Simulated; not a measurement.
# H_O in Li2O (Fm-3m): charge-transition levels and formation energies, part 2 of 2

Aim: at which Fermi levels does H_O in Li2O (Fm-3m) change its charge? The model is a cell of 81 host atoms with 1 O taken out and 1 H put in.

Place-levels on PBEsol runs: charge-transition levels and formation energies with image-charge correction and potential alignment at the atomic sites; PAW set soft_1.

So far. Step 3 (Placing the levels, PBEsol): Under PBEsol the gap is 4.88 eV, (+2/+1) 0.00 (with band filling), (+1/0) 4.68, (0/−1) 3.64 eV; the steps are inverted, so the lowest state changes at (+1/−1) 4.16 eV.

### Step 4. Effect of the sampling

The relaxations' own energies give the levels at their sampling, for comparison.

File levels.relax_mesh.yaml:

```yaml
host:
  run: host.relax.run
states: [qm1.relax.run, q0_M1.relax.run, qp1.relax.run, qp2_M1.relax.run]
chemical_potentials:
  O:
    energy: -558.291301
    dataset: <sha256 of the dataset>
  H:
    energy: -15.609228
    dataset: "<sha256 of the dataset>"
```

The run is started by

```
$ dft place-levels levels.relax_mesh.yaml -- --threads 4 --pin off --max-ram 7536MiB
```

Numbers of over 12 decimals in the logs are rounded to 6 here.

Log:

```text
[...]
formation energy of charge +2: +2.447 eV with the Fermi level at the valence edge
formation energy of charge +1: +2.447 eV with the Fermi level at the valence edge
formation energy of charge 0: +7.063 eV with the Fermi level at the valence edge
formation energy of charge -1: +10.705 eV with the Fermi level at the valence edge
  edges by pbesol, gap 4.869 eV; the host is sampled to repeats of 9.71 Å
[... the lines on each state left out ...]
```

The job ended after 0.16 s (4 threads of Arm Neoverse V1, shared host).

Levels between neighbouring charges, in eV above the valence top:

|  | gap (eV) | (+2/+1) | (+1/0) | (0/−1) |
| --- | --- | --- | --- | --- |
| one point at (¼, ¼, ¼) | 4.87 | 0.00 | 4.62 | 3.64 |
| a 2×2×2 shifted mesh | 4.88 | 0.00 | 4.68 | 3.64 |

Going from one point at (¼, ¼, ¼) to a 2×2×2 shifted mesh moves the levels that carry no band-filling term by up to 0.06 eV and formation energies against the elements by up to 0.14 eV; band-filling terms, which differ between samplings, are in these energies.

### Step 5. Placing the levels, r2SCAN

r2SCAN on the same structure is run to see how far the result rests on the functional, though not on the errors that semilocal functionals share; the sampling changes too, to one point at (¼, ¼, ¼), so differences hold both changes.

File qm1.r2scan/input.yaml:

```yaml
crystal:
  checkpoint: "../qm1.relax.run"
  host: checkpoint
total_charge: -1
basis:
  ecutwfc: 500
  xc_grid: 2
hamiltonian:
  xc: r2scan
  pseudopotentials: { kind: paw, paw: { folder: soft_1 } }
kpoints:
  mp_grid: { grid: [1, 1, 1], shift: [0.25, 0.25, 0.25] }
scf:
  occupations: { method: fermi_dirac, width: 0.01 }
  max_iter: 80
output:
  forces: true
  eigenvalues: true
  charged_corrections:
    epsilon: 2.94
    static_epsilon: 7.44
    defect_position: [0.666667, 0.333333, 0.666667]
  eigenstates: { localisation: true }
  populations: true
  band_densities: [{ bands: [v1, v1] }, { bands: [c1, c1] }]
  write_density: true
  write_potential: true
  volumetric_format: npy
checkpoint:
  write: "../qm1.r2scan.run"
  compress: false
  write_wavefunctions: false
  write_every: 100000
```

Run time: 27 s. Hardware: 4 threads; peak memory 1.5 GiB.

File levels.r2scan.yaml:

```yaml
host:
  run: host.r2scan.run
states: [qm1.r2scan.run, q0_M1.r2scan.run, qp1.r2scan.run, qp2_M1.r2scan.run]
geometry_from:
  qm1.r2scan.run: qm1.relax.run
  q0_M1.r2scan.run: q0_M1.relax.run
  qp1.r2scan.run: qp1.relax.run
  qp2_M1.r2scan.run: qp2_M1.relax.run
  host.r2scan.run: host.relax.run
chemical_potentials:
  O:
    energy: -565.989614
    dataset: <sha256 of the dataset>
  H:
    energy: -15.945394
    dataset: "<sha256 of the dataset>"
```

The run is started by

```
$ dft place-levels levels.r2scan.yaml -- --threads 4 --pin off --max-ram 7536MiB
```

Log:

```text
(+2/+1) 0.007 eV beneath the valence edge (-0.720 eV without the band-filling correction), in the valence band
[...]
formation energy of charge +2: +2.493 eV with the Fermi level at the valence edge
formation energy of charge +1: +2.486 eV with the Fermi level at the valence edge
formation energy of charge 0: +7.594 eV with the Fermi level at the valence edge
formation energy of charge -1: +11.718 eV with the Fermi level at the valence edge
  edges by r2scan, gap 5.752 eV; the host is sampled to repeats of 9.71 Å
[... the lines on each state left out ...]
```

It took 0.3 s on 4 threads.

Under r2SCAN the gap is 5.75 eV, (+2/+1) -0.01 (outside the gap) (with band filling), (+1/0) 5.11, (0/−1) 4.12 eV; the steps are inverted, so the lowest state changes at (+1/−1) 4.62 eV.

### Step 6. Side by side

Levels between neighbouring charges, in eV above each run's own valence top:

|  | gap (eV) | (+2/+1) | (+1/0) | (0/−1) | CPU time a state at this stage (restarts are quicker than cold starts) |
| --- | --- | --- | --- | --- | --- |
| PBEsol, 2×2×2 shifted mesh | 4.88 | 0.00 | 4.68 | 3.64 | 7.1 min |
| r2SCAN on PBEsol structures, (¼, ¼, ¼) | 5.75 | -0.01 | 5.11 | 4.12 | 3.7 min |

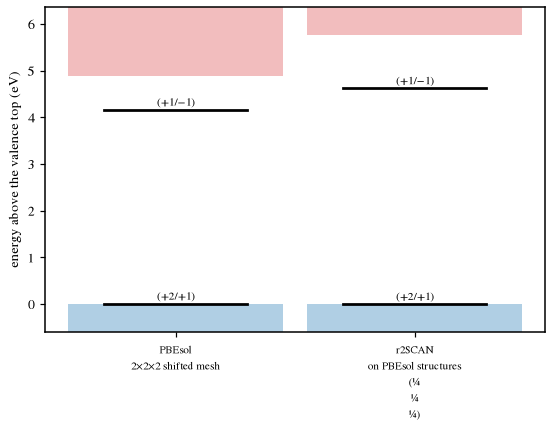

Levels between stable charges at each rung, each against its own band edges (shaded).

### Step 7. Outcome

* gap of the host: 4.88 eV (PBEsol)
* level (plus 2/plus 1): 0.00 eV above the valence top (-0.78 eV above the valence top without the band-filling term)
* level (plus 1/0): 4.68 eV above the valence top, not a change between lowest states
* level (0/minus 1): 3.64 eV above the valence top, not a change between lowest states
* level (plus 1/minus 1): 4.16 eV above the valence top
* lowest of the charges placed, just above the valence top (0.02 eV): +1
* lowest of the charges placed, just below the conduction bottom (0.02 eV): −1
* lowest formation energy at mid-gap of the charges run, Li-rich: -0.63 eV
* lowest formation energy at mid-gap of the charges run, O-rich: 4.97 eV

What this shows: Of the charges placed (−1, 0, +1 and +2), the lowest changes at 4.16 eV (+1/−1) above the valence top, in a gap of 4.88 eV. (+1/−1) passes over charge 0, which lies 0.52 eV above the two there; a lower structure or spin state of it, if missed, would change that. Charges below −1 were not placed, so these runs say nothing of levels that involve them. States placed: +2 at 1 μB; +1 at 0 μB; 0 at 1 μB; −1 at 0 μB. Other spin states or structures, where not listed, weren't placed. The program finds carriers beyond a band edge of the host and adds a band-filling term at charge +2 (-0.78 eV); steps to such a charge show no bound level, and a defect level inside a band would be read the same way. At charge −1 the atom put in ends up to 2.1 Å from its starting place, so the name tells the start alone and the levels can join different sites. H is taken at its element; compounds, which aren't counted here, bound the chemical potentials and would shift these formation energies. Going from one point at (¼, ¼, ¼) to a 2×2×2 shifted mesh moves the levels that carry no band-filling term by up to 0.06 eV and formation energies against the elements by up to 0.14 eV; band-filling terms, which differ between samplings, are in these energies. The program doubts the alignment of potentials for at least one state, a sign that the cell is small. Limits: PBEsol makes the gap too small and tends to spread out bound carriers; where a gas molecule sets a chemical potential or the host's formation energy, its binding is uncorrected.

[Logs are printed without paths, hosts, clocks, repeated set-up lines and the standing remarks that a program may print on its own settings, such as how far it seeks lower states.]

[Hosts, paths, dates, database ids (printed as entryN), source tags and the programs' standing remarks are cut or masked in the printed files.]

[Where a table of states has a column of steps, it counts the stored structures, which are thinned; the runs took as many ionic steps or more.]

[A defect's name tells the site on which it was built; relaxed atoms can leave that site.]

[For some hosts the program warned that the k-mesh of the response run may be too coarse for force constants and the static dielectric constant; such warnings are not shown here.]
